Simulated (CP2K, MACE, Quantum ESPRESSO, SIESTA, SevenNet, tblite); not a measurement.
# Predicting plane-wave site energies from SevenNet 0: Ga in place of Al in amorphous Al2O3 at 2.87 g/cm^3 (90 atoms)

Density of this cell: 2.87 g/cm³. The cell holds 90 atoms: 36 Al and 54 O. Cell: a = 10.206 Å, b = 10.206 Å, c = 10.206 Å, α = 90.0°, β = 90.0°, γ = 90.0°. 90 atoms (36 Al, 54 O) placed at random at 2.87 g/cm³, melted at 5000 K for 10 ps at fixed volume with the Morse and Coulomb pair potential with partial charges (Pedone, Malavasi, Menziani, Cormack and Segre, J. Phys. Chem. B 110, 11780 (2006)). Quenched from 5000 K to 300 K at 50 K/ps and fixed volume, held 5 ps, then minimised at fixed cell. Then the atoms were relaxed with SevenNet 0 in the fixed cell.

Calculated with Quantum ESPRESSO 7.5: PBE; plane waves, SSSP efficiency, 70/560 Ry; k-points Γ. The cheaper level is SevenNet 0, trained on PBE(+U) plane-wave data, no dispersion term. Each row is one cell with Ga in place of Al, relaxed with SevenNet 0; both levels solve the same cells, and energies are counted from site Al28 at each level.

| energy from SevenNet 0 (eV) | energy from plane waves (eV) | site |
| --- | --- | --- |
| 0.000 | 0 | Al28 |
| 0.006 | ? | ? |
| 0.127 | 0.1233 | Al25 |
| 0.210 | 0.2086 | Al1 |
| 0.235 | 0.2333 | Al18 |

Task: Fit a straight line to the rows given and interpolate to the withheld row.

**Working.**

Take u as the energy from SevenNet 0 and v as that from plane waves.

```
  u (eV)    v (eV)
       0         0
0.127197  0.123301
0.209900  0.208644
0.235351  0.233299
```

With n = 4: mean u = 0.143112, mean v = 0.141311, Σ(u − ū)² = 0.033703, Σ(u − ū)(v − v̄) = 0.033492. Slope b = 0.033492 / 0.033703 = 0.99373; intercept a = v̄ − b ū = -9.044e-4.

At the withheld site u = 0.006347, and v = a + b u.

Prediction at 0.006: 0.005403 eV. The run gave 0.004195 eV, so the fit is high by 0.0012 eV (0.52 % of the range of the table).

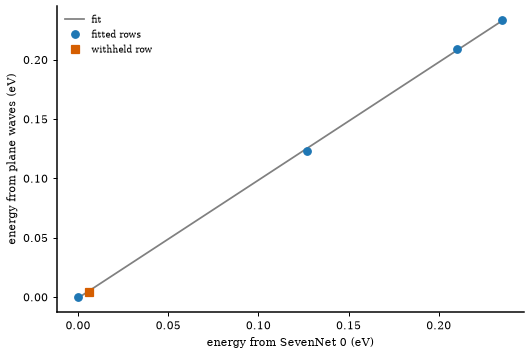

The fit, the rows that it rests on and the withheld row.

The slope of 0.99 says that SevenNet 0 spreads the sites about as widely as plane waves do. Taken as it stands, without the line, its value misses the withheld site by 0.0022 eV. Among the rows given, the largest miss of the fit is at 0.127, by 0.0022 eV (0.94 % of the range of the table).

Limits: Few sites, one cell. The geometries are those of SevenNet 0, not of DFT.

Wall times in the study that this comes from, which may hold more runs than are used here (90 atoms), on shared hosts:

| program | run | level | formula | k-mesh | hardware | runs | wall time |
| --- | --- | --- | --- | --- | --- | --- | --- |
| Quantum ESPRESSO's pw.x | SCF | PBE | Al2O3 | 1×1×1 | 4 MPI ranks of Arm Neoverse V1 | 1 | 3.4 min |
| Quantum ESPRESSO's pw.x | SCF | PBE | Al35GaO54 | 1×1×1 | 4 MPI ranks of Arm Neoverse V1 | 5 | 4.5 to 5.7 min each |

[Logs are printed without paths, hosts, clocks, repeated set-up lines and the standing remarks that a program may print on its own settings, such as how far it seeks lower states.]

[Hosts, paths, dates, database ids (printed as entryN), source tags and the programs' standing remarks are cut or masked in the printed files.]
